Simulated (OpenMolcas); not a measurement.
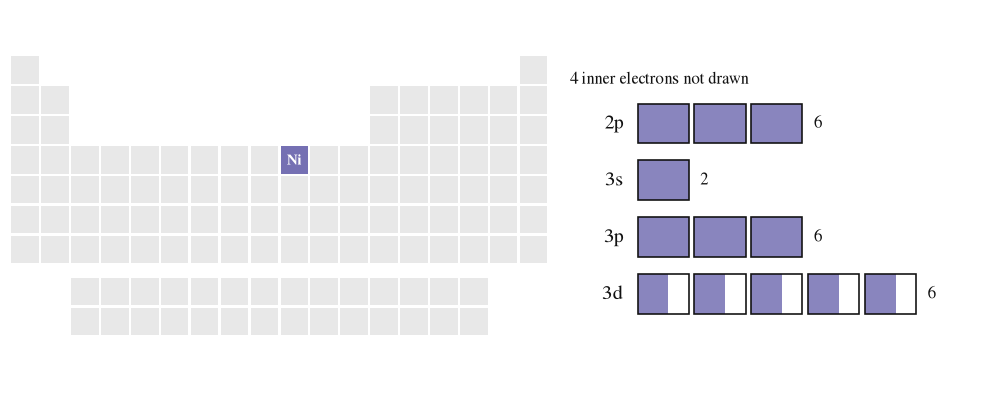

**Figure 1.** Left, the place of nickel in the periodic table; right, the outer shells of the leading configuration of the lowest level: a box for each of the 2l + 1 orbitals, shaded by the share of the shell that is filled, with the electron count at the right.

## Ni⁴⁺: multiconfigurational calculation (part 1 of 2)

- system: Ni⁴⁺, among 2 point charges of −2.5 e at 1.81 Å, linear (D∞h), whose field is part of the energies.
- method: state-averaged CASSCF, active space 6 electrons in the shell 3d, basis ANO-RCC-VDZP, DKH2 scalar Hamiltonian, spin-orbit coupling by RASSI with atomic mean-field integrals (OpenMolcas)

### Results in brief

- outcome: converged
- energy of the lowest spin-free term: −1520.89072 hartree
- energy of the lowest spin-orbit level: −1520.89496 hartree
- largest spread among components of a term: 0.0 cm⁻¹
- hardware: 1 thread of Arm Neoverse V2, 24 GiB of memory available, shared host
- wall time: 20 s

### Notes

Without dynamic correlation the splittings between terms come out too large, often by 20 to 50 %. To bear in mind: point charges lack covalency, field too small at true ligand charges; small active space favours high spin, ground spin may be wrong.

### The input
```
&GATEWAY
Coord
1

Ni 0.0 0.0 0.0
Basis=ANO-RCC-VDZP
Group=XYZ
NoMove
AngMom=0.0 0.0 0.0
AMFI
XField
1 Angstrom 0
0.000000 0.000000 1.810000 -2.500000
&SEWARD
&RASSCF
FileOrb=start.orb
Symmetry=1
Spin=5
nActEl=6 0 0
Inactive=3 6
Ras2=5 0
CIRoot=5 5 1
SDav=5
CIMx=300
Iter=120 100
PrWF=0.3
OrbListing=Nothing
MaxOrb=0
>>> COPY $Project.JobIph JOB001
&RASSCF
FileOrb=start.orb
Symmetry=1
Spin=3
nActEl=6 0 0
Inactive=3 6
Ras2=5 0
CIRoot=45 45 1
SDav=45
CIMx=300
Iter=120 100
PrWF=0.3
OrbListing=Nothing
MaxOrb=0
>>> COPY $Project.JobIph JOB002
&RASSCF
FileOrb=start.orb
Symmetry=1
Spin=1
nActEl=6 0 0
Inactive=3 6
Ras2=5 0
CIRoot=50 50 1
SDav=50
CIMx=300
Iter=120 100
PrWF=0.3
OrbListing=Nothing
MaxOrb=0
>>> COPY $Project.JobIph JOB003
&RASSI
NrOfJobIphs=3 5 45 50
1 2 3 4 5
1 2 3 4 5 6 7 8 9 10 11 12 13 14 15 16 17 18 19 20 21 22 23 24 25 26 27
28 29 30 31 32 33 34 35 36 37 38 39 40 41 42 43 44 45
1 2 3 4 5 6 7 8 9 10 11 12 13 14 15 16 17 18 19 20 21 22 23 24 25 26 27
28 29 30 31 32 33 34 35 36 37 38 39 40 41 42 43 44 45 46 47 48 49 50
IphNames
JOB001
JOB002
JOB003
EJob
SpinOrbit
DIPRint=1.0
SOCoupling=1000.0
Subsets=2
Property=9
'ANGMOM' 1 'ANGMOM' 2 'ANGMOM' 3 'MLTPL  1' 1 'MLTPL  1' 2 'MLTPL  1' 3
'AMFI' 1 'AMFI' 2 'AMFI' 3
SOProperty=3
'ANGMOM' 1 'ANGMOM' 2 'ANGMOM' 3
```

The file start.orb holds starting orbitals from an earlier step. A driver script formed the levels outside the program, from RASSI's spin-orbit matrix and the active-space energies, averaged over the components of each term or state.

Run as:
```bash
OMP_NUM_THREADS=1 MOLCAS_MEM=1689 MOLCAS_PROJECT=a pymolcas a.inp > a.log  # once for each step of the input, in one work folder
```

### The program's output (extracts)
```
--- SEWARD ---
Basis set label: NI.ANO-RCC...5S4P2D1F.

      Electronic valence basis set:
      ------------------
      Associated Effective Charge  28.000000 au
      Associated Actual Charge     28.000000 au
      Nuclear Model: Point charge

      Shell  nPrim  nBasis  Cartesian Spherical Contaminant
         s      21       5        X
         p      15       4        X
         d      10       2                 X
         f       6       1                 X
                  Relativistic Douglas-Kroll-Hess integrals:
                    - DKH order of Hamiltonian: 2
                    - DKH order of Properties : 0
                  Atomic mean-field integrals
--- RASSCF ---
Wave function specifications:
      -----------------------------

      Number of closed shell electrons          18
      Number of electrons in active shells       6
      Max number of holes in RAS1 space          0
      Max nr of electrons in RAS3 space          0
      Number of inactive orbitals                9
      Number of active orbitals                  5
      Number of secondary orbitals              20
      Spin quantum number                      2.0
      State symmetry                             1
Orbital specifications:
      -----------------------

      Symmetry species                           1   2
                                                ag  au
      Frozen orbitals                            0   0
      Inactive orbitals                          3   6
      Active orbitals                            5   0
      RAS1 orbitals                              0   0
      RAS2 orbitals                              5   0
      RAS3 orbitals                              0   0
      Secondary orbitals                         7  13
      Deleted orbitals                           0   0
      Number of basis functions                 15  19
      Number of CSFs                             5
      Number of root(s) required                 5
      Iter CI   SX   CI       RASSCF       Energy    max ROT     max BLB   max BLB  Level Ln srch  Step   QN
          iter iter root      energy       change     param      element    value   shift minimum  type update
 Nr of preliminary CI iterations:   1
      Total energies have been shifted. Add                -1000.00 au
        1   1    7    0  -519.95801870    0.00E+00  -2.18E-01*   6  13 1  9.49E-01*  0.00   0.00    SX    NO
        2   1    7    0  -520.81008371   -8.52E-01* -4.34E-02    5  11 2  4.12E-01*  0.00   0.00    SX    NO
        3   1    6    0  -520.84688422   -3.68E-02*  3.42E-02    6  12 2 -1.06E-01*  0.00   0.00    SX    NO
        4   1    6    0  -520.85456580   -7.68E-03* -1.91E-02    5  11 2  7.76E-02*  0.00   0.00    SX    NO
        5   1    6    0  -520.85697361   -2.41E-03* -7.06E-03    6  12 2 -4.41E-02*  0.00   0.62    QN   YES
        6   1    5    0  -520.85839238   -1.42E-03*  3.44E-04    6  12 2 -1.41E-03*  0.00   1.04    QN   YES
        7   1    4    0  -520.85839485   -2.47E-06*  4.78E-06    4  10 2  6.47E-05   0.00   1.00    QN   YES
        8   1    3    0  -520.85839485   -1.53E-09   6.65E-07    4  10 2  7.92E-06   0.00   1.14    QN   YES
      Convergence after  8 iterations
        9   1    3    0  -520.85839485   -2.32E-11   6.65E-07    6  10 1  3.01E-07   0.00   1.14    QN   YES
      Natural orbitals and occupation numbers for root  1
      sym 1:   2.000000   1.000000   1.000000   1.000000   1.000000
      Natural orbitals and occupation numbers for root  2
      sym 1:   2.000000   1.000000   1.000000   1.000000   1.000000
      Natural orbitals and occupation numbers for root  3
      sym 1:   1.000000   2.000000   1.000000   1.000000   1.000000
::    RASSCF root number  1 Total energy:  -1520.89072143
::    RASSCF root number  2 Total energy:  -1520.89072143
::    RASSCF root number  3 Total energy:  -1520.84454231
::    RASSCF root number  4 Total energy:  -1520.84454231
::    RASSCF root number  5 Total energy:  -1520.82144679
--- RASSCF ---
Wave function specifications:
      -----------------------------

      Number of closed shell electrons          18
      Number of electrons in active shells       6
      Max number of holes in RAS1 space          0
      Max nr of electrons in RAS3 space          0
      Number of inactive orbitals                9
      Number of active orbitals                  5
      Number of secondary orbitals              20
      Spin quantum number                      1.0
      State symmetry                             1
Orbital specifications:
      -----------------------

      Symmetry species                           1   2
                                                ag  au
      Frozen orbitals                            0   0
      Inactive orbitals                          3   6
      Active orbitals                            5   0
      RAS1 orbitals                              0   0
      RAS2 orbitals                              5   0
      RAS3 orbitals                              0   0
      Secondary orbitals                         7  13
      Deleted orbitals                           0   0
      Number of basis functions                 15  19
      Number of CSFs                            45
      Number of root(s) required                45
      Iter CI   SX   CI       RASSCF       Energy    max ROT     max BLB   max BLB  Level Ln srch  Step   QN
          iter iter root      energy       change     param      element    value   shift minimum  type update
 Nr of preliminary CI iterations:   1
      Total energies have been shifted. Add                -1000.00 au
        1   1    6    0  -520.65531910    0.00E+00   8.95E-03    6  13 1 -2.41E-02*  0.00   0.00    SX    NO
        2   1    6    0  -520.65595872   -6.40E-04*  3.61E-03    6  12 2 -1.93E-02*  0.00   0.00    SX    NO
        3   1    6    0  -520.65608076   -1.22E-04*  2.42E-03    6  12 2  9.38E-03*  0.00   0.00    SX    NO
        4   1    6    0  -520.65612348   -4.27E-05*  1.44E-03    6  12 2 -5.99E-03*  0.00   0.00    SX    NO
        5   1    6    0  -520.65613931   -1.58E-05*  5.45E-04    6  12 2  3.60E-03*  0.00   0.62    QN   YES
        6   1    4    0  -520.65614854   -9.23E-06* -1.24E-06    6  12 2  5.44E-06   0.00   1.00    QN   YES
        7   1    2    0  -520.65614854   -3.39E-11  -2.70E-08    4  11 2 -2.11E-07   0.00   1.01    QN   YES
      Convergence after  7 iterations
        8   1    2    0  -520.65614854    2.27E-13  -2.70E-08    5  10 2 -2.94E-08   0.00   1.01    QN   YES
      Natural orbitals and occupation numbers for root  1
      sym 1:   1.464683   1.313648   0.443339   1.464683   1.313648
      Natural orbitals and occupation numbers for root  2
      sym 1:   1.464683   1.313648   0.443339   1.464683   1.313648
      Natural orbitals and occupation numbers for root  3
      sym 1:   1.458735   1.186978   0.708573   1.186978   1.458735
::    RASSCF root number  1 Total energy:  -1520.75061720
::    RASSCF root number  2 Total energy:  -1520.75061720
::    RASSCF root number  3 Total energy:  -1520.74780631
::    RASSCF root number  4 Total energy:  -1520.74616878
::    RASSCF root number  5 Total energy:  -1520.74616878
::    RASSCF root number  6 Total energy:  -1520.74556753
::    RASSCF root number  7 Total energy:  -1520.74556753
::    RASSCF root number  8 Total energy:  -1520.74106627
::    RASSCF root number  9 Total energy:  -1520.74106627
::    RASSCF root number 10 Total energy:  -1520.72829976
::    RASSCF root number 11 Total energy:  -1520.72795426
::    RASSCF root number 12 Total energy:  -1520.72795426
::    RASSCF root number 13 Total energy:  -1520.71860561
::    RASSCF root number 14 Total energy:  -1520.71860561
::    RASSCF root number 15 Total energy:  -1520.71519089
::    RASSCF root number 16 Total energy:  -1520.71519089
::    RASSCF root number 17 Total energy:  -1520.71093087
::    RASSCF root number 18 Total energy:  -1520.71093087
::    RASSCF root number 19 Total energy:  -1520.70403703
::    RASSCF root number 20 Total energy:  -1520.70284968
::    RASSCF root number 21 Total energy:  -1520.70284968
::    RASSCF root number 22 Total energy:  -1520.69666554
::    RASSCF root number 23 Total energy:  -1520.69333525
::    RASSCF root number 24 Total energy:  -1520.69333525
::    RASSCF root number 25 Total energy:  -1520.69162366
::    RASSCF root number 26 Total energy:  -1520.69162366
::    RASSCF root number 27 Total energy:  -1520.68205383
::    RASSCF root number 28 Total energy:  -1520.68205383
::    RASSCF root number 29 Total energy:  -1520.67240064
::    RASSCF root number 30 Total energy:  -1520.67240064
--- RASSCF ---
Wave function specifications:
      -----------------------------

      Number of closed shell electrons          18
      Number of electrons in active shells       6
      Max number of holes in RAS1 space          0
      Max nr of electrons in RAS3 space          0
      Number of inactive orbitals                9
      Number of active orbitals                  5
      Number of secondary orbitals              20
      Spin quantum number                      0.0
      State symmetry                             1
Orbital specifications:
      -----------------------

      Symmetry species                           1   2
                                                ag  au
      Frozen orbitals                            0   0
      Inactive orbitals                          3   6
      Active orbitals                            5   0
      RAS1 orbitals                              0   0
      RAS2 orbitals                              5   0
      RAS3 orbitals                              0   0
      Secondary orbitals                         7  13
      Deleted orbitals                           0   0
      Number of basis functions                 15  19
      Number of CSFs                            50
      Number of root(s) required                50
      Iter CI   SX   CI       RASSCF       Energy    max ROT     max BLB   max BLB  Level Ln srch  Step   QN
          iter iter root      energy       change     param      element    value   shift minimum  type update
 Nr of preliminary CI iterations:   1
      Total energies have been shifted. Add                -1000.00 au
        1   1    6    0  -520.55544052    0.00E+00   4.36E-03    5  12 1 -1.18E-02*  0.00   0.00    SX    NO
        2   1    6    0  -520.55560068   -1.60E-04* -1.76E-03    6  12 2 -9.71E-03*  0.00   0.00    SX    NO
        3   1    6    0  -520.55563120   -3.05E-05* -1.18E-03    6  12 2  4.71E-03*  0.00   0.00    SX    NO
        4   1    5    0  -520.55564198   -1.08E-05* -7.06E-04    6  12 2 -3.02E-03*  0.00   0.00    SX    NO
        5   1    5    0  -520.55564599   -4.00E-06* -2.68E-04    6  12 2  1.82E-03*  0.00   0.62    QN   YES
        6   1    3    0  -520.55564834   -2.36E-06*  3.96E-07    5  12 1 -1.49E-06   0.00   1.00    QN   YES
        7   1    2    0  -520.55564834   -5.91E-12   2.40E-08    6  12 2 -1.72E-07   0.00   1.01    QN   YES
      Convergence after  7 iterations
        8   1    2    0  -520.55564834    1.14E-12   2.40E-08    6  12 2 -1.96E-08   0.00   1.01    QN   YES
      Natural orbitals and occupation numbers for root  1
      sym 1:   1.562316   0.980240   0.914888   1.562316   0.980240
      Natural orbitals and occupation numbers for root  2
      sym 1:   1.615963   0.901880   0.864641   1.546209   1.071307
      Natural orbitals and occupation numbers for root  3
      sym 1:   0.901880   0.864641   1.615963   1.546209   1.071307
::    RASSCF root number  1 Total energy:  -1520.69057725
::    RASSCF root number  2 Total energy:  -1520.68876089
::    RASSCF root number  3 Total energy:  -1520.68876089
::    RASSCF root number  4 Total energy:  -1520.68417143
::    RASSCF root number  5 Total energy:  -1520.68417143
::    RASSCF root number  6 Total energy:  -1520.67654086
::    RASSCF root number  7 Total energy:  -1520.67654086
::    RASSCF root number  8 Total energy:  -1520.67143001
::    RASSCF root number  9 Total energy:  -1520.67143001
::    RASSCF root number 10 Total energy:  -1520.66284450
::    RASSCF root number 11 Total energy:  -1520.66284450
::    RASSCF root number 12 Total energy:  -1520.65581802
::    RASSCF root number 13 Total energy:  -1520.65581802
::    RASSCF root number 14 Total energy:  -1520.65518982
::    RASSCF root number 15 Total energy:  -1520.65240647
::    RASSCF root number 16 Total energy:  -1520.65240647
::    RASSCF root number 17 Total energy:  -1520.65105803
::    RASSCF root number 18 Total energy:  -1520.65105803
::    RASSCF root number 19 Total energy:  -1520.64711866
::    RASSCF root number 20 Total energy:  -1520.64711866
::    RASSCF root number 21 Total energy:  -1520.63835811
::    RASSCF root number 22 Total energy:  -1520.62467543
::    RASSCF root number 23 Total energy:  -1520.62467543
::    RASSCF root number 24 Total energy:  -1520.61017140
::    RASSCF root number 25 Total energy:  -1520.61017140
::    RASSCF root number 26 Total energy:  -1520.60094770
::    RASSCF root number 27 Total energy:  -1520.60094770
::    RASSCF root number 28 Total energy:  -1520.59045115
::    RASSCF root number 29 Total energy:  -1520.58281166
::    RASSCF root number 30 Total energy:  -1520.57364462
```

(Continued in part 2.)
